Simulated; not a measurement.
# InGaP2: shifting one sublattice

This session takes InGaP2 and sets out to map the energy as every P atom is pushed off its site.

Computed with an electronic-structure code (DFT r2SCAN, scalar-relativistic, plane waves, PAW, unless a step's input says otherwise).

## Step 1: The starting structure

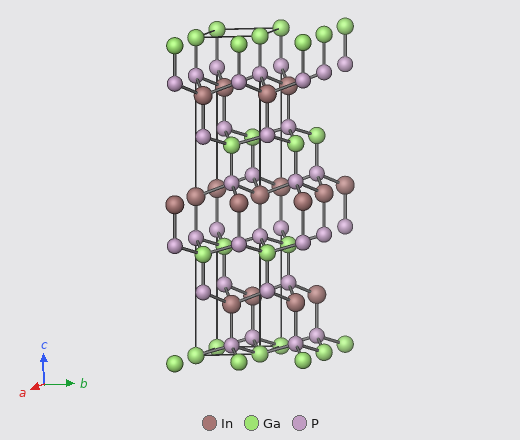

The starting structure, seen slightly off an axis (indium brown, gallium green, phosphorus pink). 2×2×1 cells are drawn. Atoms on the faces are drawn again on the opposite ones. The cell drawn here is the conventional one.

Coordinates:

```
CELL_PARAMETERS angstrom
2.02737 1.17050 6.63434
-2.02737 1.17050 6.63434
0.00000 -2.34101 6.63434
ATOMIC_POSITIONS crystal
In 0.50025 0.50025 0.50025
Ga 0.00022 0.00022 0.00022
P 0.11958 0.11958 0.11958
P 0.62996 0.62996 0.62996
```

Source of the structure: the Materials Project (structure only).

## Step 2: A first look at the start

File input.yaml:

```yaml
crystal:
  lattice:
    - [2.0273717651, 1.1705036343, 6.6343427726]
    - [-2.0273717651, 1.1705036343, 6.6343427726]
    - [0.0, -2.3410072687, 6.6343427726]
  atoms:
    - { symbol: In, position: [0.500247, 0.500247, 0.500247] }
    - { symbol: Ga, position: [0.000219, 0.000219, 0.000219] }
    - { symbol: P, position: [0.119575, 0.119575, 0.119575] }
    - { symbol: P, position: [0.629958, 0.629958, 0.629958] }
basis:
  ecutwfc: 500
kpoints:
  mp_grid: { grid: [6, 6, 6] }
hamiltonian:
  xc: r2scan
scf:
  occupations: { method: gaussian, width: 0.1 }
output:
  forces: true
  stress: true
  eigenvalues: true
```

Run with:

```bash
$ dft run input.yaml --threads 1 --pin off --max-ram 2560MiB --backend cpu --events-out ev --progress --plain --runs-dir out
```

What it wrote, shortened:

```text
[...]
SCF converged after 7 iterations
Free energy (F): -10922.029285 eV
[...]
E sigma→0 (E₀):  -10922.029285 eV
Fermi energy:    6.940779 eV
[...]
--- Forces (eV/Å), atoms counted from 1 ---
  atom   1  In     0.00000000    -0.00000000     0.03125618
  atom   2  Ga     0.00000000    -0.00000000     0.04556053
  atom   3  P      0.00000000     0.00000000    -0.02977581
  atom   4  P      0.00000000     0.00000000    -0.04705811
[...]
--- Stress (GPa, compression-positive) ---
       -1.930631       0.000000       0.000000
        0.000000      -1.930631       0.000000
        0.000000       0.000000      -1.964766
  P = ⅓ Tr σ = -1.9420 GPa (-19.420 kbar)
--- Band table (eV; the first three rows and the last of 32) ---
  k-point 0: bands = ["-8.7043", "-8.6384", "-8.6384", "-8.5714", "-8.5714", "-8.2666", "-8.2081", "-8.2081", "-8.0527", "-8.0527", "-5.8346", "-3.9615", "0.2156", "5.2527", "5.2527", "6.2991", "6.4644", "6.4644", "7.4100", "8.4559", "10.5762", "10.5762"]
[...]
```

Run time: 19 s. Hardware: 1 thread of Arm Neoverse V2, shared host; peak memory 0.54 GiB.

No relaxation comes first: the listed cell is the starting point.

## Step 3: The reference: the undisturbed cell on the scan's mesh

Changes to input.yaml since step 2:

```diff
@@ -13,3 +13,3 @@
 kpoints:
-  mp_grid: { grid: [6, 6, 6] }
+  mp_grid: { grid: [12, 12, 12] }
 hamiltonian:
@@ -17,3 +17,3 @@
 scf:
-  occupations: { method: gaussian, width: 0.1 }
+  occupations: { method: gaussian, width: 0.05 }
 output:
```

Run with:

```bash
$ dft run input.yaml --threads 1 --pin off --max-ram 2560MiB --backend cpu --events-out ev --progress --plain --runs-dir out
```

What it wrote, shortened:

```text
Warning: RAYON_NUM_THREADS=1 ignored (pool sized by the plan → 1); use --threads N
[...]
Pseudopotentials: kind: paw
Pseudopotential: In, paw, valence charge 13, recommended cutoff 500 eV (meta_gga), In.paw
Pseudopotential: Ga, paw, valence charge 13, recommended cutoff 500 eV (meta_gga), Ga.paw
Pseudopotential: P, paw, valence charge 5, recommended cutoff 500 eV (meta_gga), P.paw
Functional definition: r2SCAN
[...]
Crystal: 4 atoms, lattice volume = 94.462 Å³
Basis set: ecut = 500 eV, 2437 PW (Γ), FFT grids on a1−a3, a2−a3, a3, exchange–correlation on 120×120×216 points (64 copies of the dense FFT grid, shifted against one another)
Bands: 22, of which v1, the nominal top of the filled ones, is band 18 counted from 1 (17 counted from 0)
Symmetry: 6 space group operations
Space group: R3m (ITA 160), of the structure as read, at distance tolerance 4.6e-5 Å
k-points: 189 of 1728 (time reversal used)
[...]
SCF iter   1: F=—  HF=-10922.030435 eV  |F-HF|=—  |Δ(HF+E_count)|=         —  Δρ=7.71e-3  dr2=3.97e-2  dr2_τ=1.67e-2  ethr=1.77e-3  ⟨swp⟩=6.3  Hψ=22055  notcnv=0
[...]
SCF iter   7: F=-10922.041354 eV  HF=-10922.041354 eV  |F-HF|=6.63e-9  |Δ(HF+E_count)|=   1.61e-7  Δρ=5.43e-6  dr2=3.23e-8  dr2_τ=2.18e-9  ethr=2.78e-10  ⟨swp⟩=8.4  Hψ=22578  notcnv=0
[...]
SCF converged after 7 iterations
Free energy (F): -10922.041354 eV
[...]
E sigma→0 (E₀):  -10922.041354 eV
Fermi energy:    6.935416 eV
[...]
--- Forces (eV/Å), atoms counted from 1 ---
  atom   1  In     0.00000000    -0.00000000     0.03199858
  atom   2  Ga     0.00000000    -0.00000000     0.04567586
  atom   3  P      0.00000000     0.00000000    -0.02908805
  atom   4  P      0.00000000     0.00000000    -0.04860185
[...]
--- Stress (GPa, compression-positive) ---
       -1.954070       0.000000       0.000000
        0.000000      -1.954070      -0.000000
        0.000000      -0.000000      -1.903875
  P = ⅓ Tr σ = -1.9373 GPa (-19.373 kbar)
--- Band table (eV; the first three rows and the last of 189) ---
[... band rows left out ...]
[...]
```

It took 95 s on 1 thread of Arm Neoverse V2, shared host; peak memory 0.78 GiB.

Reference values: F = -10922.0414 eV; pressure -1.94 GPa; largest force 0.049 eV/Å; gap on the mesh 0.95 eV.

## Step 4: The scan: shifting one sublattice

Every P atom is moved by x along the Cartesian unit vector (0.000, 0.000, -1.000); the cell and all other atoms stay fixed. Forces below are components along that vector, summed over the moved atoms.

## Step 5: At x = -0.300 Å

Changes to input.yaml since step 3:

```diff
@@ -8,4 +8,4 @@
     - { symbol: Ga, position: [0.000219, 0.000219, 0.000219] }
-    - { symbol: P, position: [0.119575, 0.119575, 0.119575] }
-    - { symbol: P, position: [0.629958, 0.629958, 0.629958] }
+    - { symbol: P, position: [0.1346480831, 0.1346480831, 0.1346480831] }
+    - { symbol: P, position: [0.6450310831, 0.6450310831, 0.6450310831] }
 basis:
```

Run with:

```bash
$ dft run input.yaml --threads 1 --pin off --max-ram 2560MiB --backend cpu --events-out ev --progress --plain --runs-dir out
```

What it wrote, shortened:

```text
Warning: RAYON_NUM_THREADS=1 ignored (pool sized by the plan → 1); use --threads N
[...]
Pseudopotentials: kind: paw
Pseudopotential: In, paw, valence charge 13, recommended cutoff 500 eV (meta_gga), In.paw
Pseudopotential: Ga, paw, valence charge 13, recommended cutoff 500 eV (meta_gga), Ga.paw
Pseudopotential: P, paw, valence charge 5, recommended cutoff 500 eV (meta_gga), P.paw
Functional definition: r2SCAN
[...]
Crystal: 4 atoms, lattice volume = 94.462 Å³
Basis set: ecut = 500 eV, 2437 PW (Γ), FFT grids on a1−a3, a2−a3, a3, exchange–correlation on 120×120×216 points (64 copies of the dense FFT grid, shifted against one another)
Bands: 22, of which v1, the nominal top of the filled ones, is band 18 counted from 1 (17 counted from 0)
Symmetry: 6 space group operations
Space group: R3m (ITA 160), of the structure as read, at distance tolerance 4.6e-5 Å
k-points: 189 of 1728 (time reversal used)
[...]
SCF iter   1: F=—  HF=-10921.476882 eV  |F-HF|=—  |Δ(HF+E_count)|=         —  Δρ=7.70e-3  dr2=3.79e-2  dr2_τ=1.88e-2  ethr=1.77e-3  ⟨swp⟩=6.2  Hψ=22270  notcnv=0
[...]
SCF iter   7: F=-10921.488980 eV  HF=-10921.488980 eV  |F-HF|=9.22e-9  |Δ(HF+E_count)|=   1.10e-7  Δρ=4.99e-6  dr2=2.79e-8  dr2_τ=1.74e-9  ethr=2.78e-10  ⟨swp⟩=8.6  Hψ=22760  notcnv=0
[...]
SCF converged after 7 iterations
Free energy (F): -10921.488980 eV
[...]
E sigma→0 (E₀):  -10921.488980 eV
Fermi energy:    6.994235 eV
[...]
--- Forces (eV/Å), atoms counted from 1 ---
  atom   1  In     0.00000000    -0.00000000     1.47165641
  atom   2  Ga     0.00000000    -0.00000000     1.43861349
  atom   3  P      0.00000000     0.00000000    -1.53899855
  atom   4  P      0.00000000     0.00000000    -1.37131281
[...]
--- Stress (GPa, compression-positive) ---
        1.987639       0.000000       0.000000
        0.000000       1.987639       0.000000
        0.000000       0.000000      -4.709379
  P = ⅓ Tr σ = -0.2447 GPa (-2.447 kbar)
--- Band table (eV; the first three rows and the last of 189) ---
[... band rows left out ...]
[...]
```

Wall time 95 s (1 thread of Arm Neoverse V2, shared host); peak memory 0.78 GiB.

## Step 6: At x = 0.225 Å

Changes to input.yaml since step 5:

```diff
@@ -8,4 +8,4 @@
     - { symbol: Ga, position: [0.000219, 0.000219, 0.000219] }
-    - { symbol: P, position: [0.1346480831, 0.1346480831, 0.1346480831] }
-    - { symbol: P, position: [0.6450310831, 0.6450310831, 0.6450310831] }
+    - { symbol: P, position: [0.1082701877, 0.1082701877, 0.1082701877] }
+    - { symbol: P, position: [0.6186531877, 0.6186531877, 0.6186531877] }
 basis:
```

Run with:

```bash
$ dft run input.yaml --threads 1 --pin off --max-ram 2560MiB --backend cpu --events-out ev --progress --plain --runs-dir out
```

What it wrote, shortened:

```text
[...]
SCF converged after 7 iterations
Free energy (F): -10921.505378 eV
[...]
E sigma→0 (E₀):  -10921.505378 eV
Fermi energy:    7.124180 eV
[...]
--- Forces (eV/Å), atoms counted from 1 ---
  atom   1  In     0.00000000     0.00000000    -2.54940332
  atom   2  Ga     0.00000000     0.00000000    -2.91438031
  atom   3  P      0.00000000    -0.00000000     2.94244545
  atom   4  P      0.00000000    -0.00000000     2.52136485
[...]
--- Stress (GPa, compression-positive) ---
       -4.519409       0.000000       0.000000
        0.000000      -4.519409      -0.000000
        0.000000      -0.000000       8.755250
  P = ⅓ Tr σ = -0.0945 GPa (-0.945 kbar)
--- Band table (eV; the first three rows and the last of 189) ---
  k-point 0: bands = ["-8.8463", "-8.6703", "-8.6703", "-8.6238", "-8.6238", "-8.5429", "-8.3141", "-8.3141", "-8.2153", "-8.2153", "-5.8241", "-3.7661", "-0.5289", "5.3187", "5.3187", "5.6128", "6.6979", "6.6979", "7.5485", "8.7630", "10.4478", "10.4478"]
[...]
```

Wall time 94 s (1 thread of Arm Neoverse V2, shared host); peak memory 0.78 GiB.

## Step 7: At x = -0.150 Å

Changes to input.yaml since step 6:

```diff
@@ -8,4 +8,4 @@
     - { symbol: Ga, position: [0.000219, 0.000219, 0.000219] }
-    - { symbol: P, position: [0.1082701877, 0.1082701877, 0.1082701877] }
-    - { symbol: P, position: [0.6186531877, 0.6186531877, 0.6186531877] }
+    - { symbol: P, position: [0.1271115416, 0.1271115416, 0.1271115416] }
+    - { symbol: P, position: [0.6374945416, 0.6374945416, 0.6374945416] }
 basis:
```

Run with:

```bash
$ dft run input.yaml --threads 1 --pin off --max-ram 2560MiB --backend cpu --events-out ev --progress --plain --runs-dir out
```

What it wrote, shortened:

```text
[...]
SCF converged after 7 iterations
Free energy (F): -10921.869819 eV
[...]
E sigma→0 (E₀):  -10921.869819 eV
Fermi energy:    6.953564 eV
[...]
--- Forces (eV/Å), atoms counted from 1 ---
  atom   1  In    -0.00000000    -0.00000000     0.98871333
  atom   2  Ga     0.00000000    -0.00000000     1.02592697
  atom   3  P      0.00000000     0.00000000    -1.05358599
  atom   4  P      0.00000000     0.00000000    -0.96108983
[...]
--- Stress (GPa, compression-positive) ---
        0.087436       0.000000       0.000000
        0.000000       0.087436       0.000000
        0.000000       0.000000      -4.355450
  P = ⅓ Tr σ = -1.3935 GPa (-13.935 kbar)
--- Band table (eV; the first three rows and the last of 189) ---
  k-point 0: bands = ["-8.7617", "-8.7083", "-8.7083", "-8.6358", "-8.6358", "-8.2754", "-8.2406", "-8.2406", "-8.0531", "-8.0531", "-5.8363", "-4.1146", "0.7247", "5.1691", "5.1691", "6.2978", "6.2978", "6.6196", "7.2876", "8.3402", "10.5128", "10.6133"]
[...]
```

It took 94 s on 1 thread of Arm Neoverse V2, shared host; peak memory 0.78 GiB.

## Step 8: Point x = 0.075 Å

Changes to input.yaml since step 7:

```diff
@@ -8,4 +8,4 @@
     - { symbol: Ga, position: [0.000219, 0.000219, 0.000219] }
-    - { symbol: P, position: [0.1271115416, 0.1271115416, 0.1271115416] }
-    - { symbol: P, position: [0.6374945416, 0.6374945416, 0.6374945416] }
+    - { symbol: P, position: [0.1158067292, 0.1158067292, 0.1158067292] }
+    - { symbol: P, position: [0.6261897292, 0.6261897292, 0.6261897292] }
 basis:
```

Run with:

```bash
$ dft run input.yaml --threads 1 --pin off --max-ram 2560MiB --backend cpu --events-out ev --progress --plain --runs-dir out
```

What it wrote, shortened:

```text
[...]
SCF converged after 7 iterations
Free energy (F): -10921.995211 eV
[...]
E sigma→0 (E₀):  -10921.995211 eV
Fermi energy:    7.004933 eV
[...]
--- Forces (eV/Å), atoms counted from 1 ---
  atom   1  In     0.00000000     0.00000000    -0.65622245
  atom   2  Ga     0.00000000     0.00000000    -0.71061106
  atom   3  P      0.00000000    -0.00000000     0.73770369
  atom   4  P      0.00000000    -0.00000000     0.62912818
[...]
--- Stress (GPa, compression-positive) ---
       -2.917097       0.000000       0.000000
        0.000000      -2.917097      -0.000000
        0.000000      -0.000000       0.491151
  P = ⅓ Tr σ = -1.7810 GPa (-17.810 kbar)
--- Band table (eV; the first three rows and the last of 189) ---
  k-point 0: bands = ["-8.7122", "-8.6259", "-8.6259", "-8.5637", "-8.5637", "-8.3132", "-8.2196", "-8.2196", "-8.0814", "-8.0814", "-5.8346", "-3.8903", "-0.0447", "5.2821", "5.2821", "6.0796", "6.5447", "6.5447", "7.4633", "8.5411", "10.5393", "10.5393"]
[...]
```

It took 93 s on 1 thread of Arm Neoverse V2, shared host; peak memory 0.78 GiB.

## Step 9: At x = 0.300 Å

Changes to input.yaml since step 8:

```diff
@@ -8,4 +8,4 @@
     - { symbol: Ga, position: [0.000219, 0.000219, 0.000219] }
-    - { symbol: P, position: [0.1158067292, 0.1158067292, 0.1158067292] }
-    - { symbol: P, position: [0.6261897292, 0.6261897292, 0.6261897292] }
+    - { symbol: P, position: [0.1045019169, 0.1045019169, 0.1045019169] }
+    - { symbol: P, position: [0.6148849169, 0.6148849169, 0.6148849169] }
 basis:
```

Run with:

```bash
$ dft run input.yaml --threads 1 --pin off --max-ram 2560MiB --backend cpu --events-out ev --progress --plain --runs-dir out
```

What it wrote, shortened:

```text
Warning: RAYON_NUM_THREADS=1 ignored (pool sized by the plan → 1); use --threads N
[...]
Pseudopotentials: kind: paw
Pseudopotential: In, paw, valence charge 13, recommended cutoff 500 eV (meta_gga), In.paw
Pseudopotential: Ga, paw, valence charge 13, recommended cutoff 500 eV (meta_gga), Ga.paw
Pseudopotential: P, paw, valence charge 5, recommended cutoff 500 eV (meta_gga), P.paw
Functional definition: r2SCAN
[...]
Crystal: 4 atoms, lattice volume = 94.462 Å³
Basis set: ecut = 500 eV, 2437 PW (Γ), FFT grids on a1−a3, a2−a3, a3, exchange–correlation on 120×120×216 points (64 copies of the dense FFT grid, shifted against one another)
Bands: 22, of which v1, the nominal top of the filled ones, is band 18 counted from 1 (17 counted from 0)
Symmetry: 6 space group operations
Space group: R3m (ITA 160), of the structure as read, at distance tolerance 4.6e-5 Å
k-points: 189 of 1728 (time reversal used)
[...]
SCF iter   1: F=—  HF=-10920.981079 eV  |F-HF|=—  |Δ(HF+E_count)|=         —  Δρ=7.37e-3  dr2=3.60e-2  dr2_τ=2.00e-2  ethr=1.77e-3  ⟨swp⟩=6.5  Hψ=22367  notcnv=0
[...]
SCF iter   7: F=-10920.993653 eV  HF=-10920.993653 eV  |F-HF|=6.92e-9  |Δ(HF+E_count)|=   8.82e-8  Δρ=5.14e-6  dr2=3.28e-8  dr2_τ=2.24e-9  ethr=2.78e-10  ⟨swp⟩=8.2  Hψ=22268  notcnv=0
[...]
SCF converged after 7 iterations
Free energy (F): -10920.993653 eV
[...]
E sigma→0 (E₀):  -10920.993653 eV
Fermi energy:    7.168307 eV
[...]
--- Forces (eV/Å), atoms counted from 1 ---
  atom   1  In     0.00000000     0.00000000    -3.81962176
  atom   2  Ga     0.00000000     0.00000000    -4.46386136
  atom   3  P      0.00000000    -0.00000000     4.48413964
  atom   4  P      0.00000000    -0.00000000     3.79938047
[...]
--- Stress (GPa, compression-positive) ---
       -5.096950       0.000000       0.000000
        0.000000      -5.096950      -0.000000
       -0.000000      -0.000000      15.266201
  P = ⅓ Tr σ = 1.6908 GPa (16.908 kbar)
--- Band table (eV; the first three rows and the last of 189) ---
[... band rows left out ...]
[...]
```

Run time: 94 s. Hardware: 1 thread of Arm Neoverse V2, shared host; peak memory 0.78 GiB.

## Step 10: At x = -0.225 Å

Changes to input.yaml since step 9:

```diff
@@ -8,4 +8,4 @@
     - { symbol: Ga, position: [0.000219, 0.000219, 0.000219] }
-    - { symbol: P, position: [0.1045019169, 0.1045019169, 0.1045019169] }
-    - { symbol: P, position: [0.6148849169, 0.6148849169, 0.6148849169] }
+    - { symbol: P, position: [0.1308798123, 0.1308798123, 0.1308798123] }
+    - { symbol: P, position: [0.6412628123, 0.6412628123, 0.6412628123] }
 basis:
```

Run with:

```bash
$ dft run input.yaml --threads 1 --pin off --max-ram 2560MiB --backend cpu --events-out ev --progress --plain --runs-dir out
```

What it wrote, shortened:

```text
Warning: RAYON_NUM_THREADS=1 ignored (pool sized by the plan → 1); use --threads N
[...]
Pseudopotentials: kind: paw
Pseudopotential: In, paw, valence charge 13, recommended cutoff 500 eV (meta_gga), In.paw
Pseudopotential: Ga, paw, valence charge 13, recommended cutoff 500 eV (meta_gga), Ga.paw
Pseudopotential: P, paw, valence charge 5, recommended cutoff 500 eV (meta_gga), P.paw
Functional definition: r2SCAN
[...]
Crystal: 4 atoms, lattice volume = 94.462 Å³
Basis set: ecut = 500 eV, 2437 PW (Γ), FFT grids on a1−a3, a2−a3, a3, exchange–correlation on 120×120×216 points (64 copies of the dense FFT grid, shifted against one another)
Bands: 22, of which v1, the nominal top of the filled ones, is band 18 counted from 1 (17 counted from 0)
Symmetry: 6 space group operations
Space group: R3m (ITA 160), of the structure as read, at distance tolerance 4.6e-5 Å
k-points: 189 of 1728 (time reversal used)
[...]
SCF iter   1: F=—  HF=-10921.684076 eV  |F-HF|=—  |Δ(HF+E_count)|=         —  Δρ=7.64e-3  dr2=3.74e-2  dr2_τ=1.81e-2  ethr=1.77e-3  ⟨swp⟩=6.2  Hψ=22221  notcnv=0
[...]
SCF iter   7: F=-10921.696098 eV  HF=-10921.696098 eV  |F-HF|=9.54e-9  |Δ(HF+E_count)|=   1.03e-7  Δρ=4.93e-6  dr2=2.73e-8  dr2_τ=1.81e-9  ethr=2.78e-10  ⟨swp⟩=8.6  Hψ=22720  notcnv=0
[...]
SCF converged after 7 iterations
Free energy (F): -10921.696098 eV
[...]
E sigma→0 (E₀):  -10921.696098 eV
Fermi energy:    6.972296 eV
[...]
--- Forces (eV/Å), atoms counted from 1 ---
  atom   1  In     0.00000000    -0.00000000     1.28351311
  atom   2  Ga     0.00000000    -0.00000000     1.29363437
  atom   3  P      0.00000000     0.00000000    -1.35483168
  atom   4  P      0.00000000     0.00000000    -1.22235066
[...]
--- Stress (GPa, compression-positive) ---
        1.075406       0.000000       0.000000
        0.000000       1.075406       0.000000
        0.000000       0.000000      -4.732441
  P = ⅓ Tr σ = -0.8605 GPa (-8.605 kbar)
--- Band table (eV; the first three rows and the last of 189) ---
[... band rows left out ...]
[...]
```

Wall time 93 s (1 thread of Arm Neoverse V2, shared host); peak memory 0.78 GiB.

## Step 11: All points together

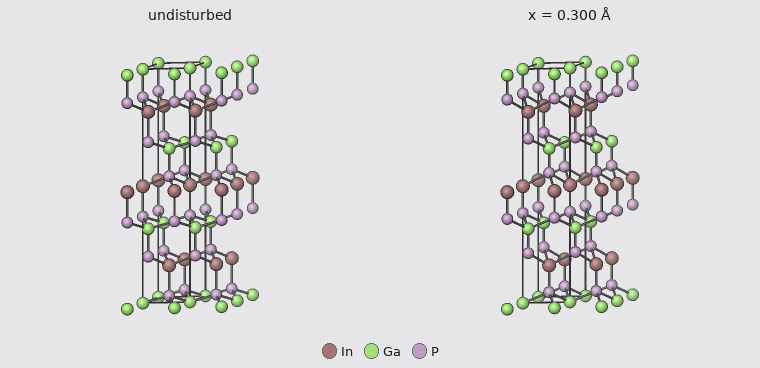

The undisturbed cell and the costliest point of the scan, at one scale, with neighbouring cells.

All points in order; energies are free energies above the reference cell:

| x (Å) | ΔE (meV/cell) | force on the moved atoms (eV/Å) | pressure (GPa) | gap on the mesh (eV) |
| --- | --- | --- | --- | --- |
| -0.300 | 552.4 | 2.910 | -0.2 | 0.43 |
| -0.225 | 345.3 | 2.577 | -0.9 | 0.54 |
| -0.150 | 171.5 | 2.015 | -1.4 | 0.67 |
| 0.000 | 0.0 | 0.078 | -1.9 | 0.95 |
| 0.075 | 46.1 | -1.367 | -1.8 | 0.92 |
| 0.225 | 536.0 | -5.464 | -0.1 | 0.85 |
| 0.300 | 1047.7 | -8.284 | 1.7 | 0.82 |

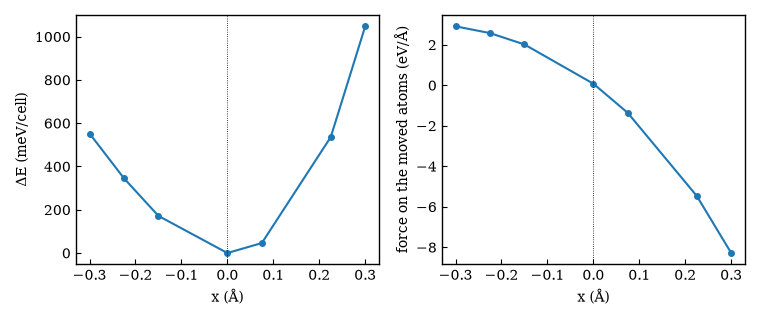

ΔE and force on the moved atoms along the scan.

## Step 12: Outcome

| quantity | value |
| --- | --- |
| force constant along x, from the points at -0.150, 0 and 0.075 Å | 17.14 eV/Å² for the 2 moved atoms together |

What this shows: The restoring force grows by 17.14 eV/Å per Å near the site for the 2 atoms together, 8.57 on average. The step of 0.15 Å is wide, so anharmonic terms mix in. No sampled point lies below the undisturbed cell. The well is lopsided: x = 0.300 Å costs 1048 meV against 552 meV on the other side, and the dearer side brings atoms closer together. The gap on the mesh stays between 0.43 and 0.95 eV.

Spin-orbit coupling is left out, though the cell holds In; it can move the gap.
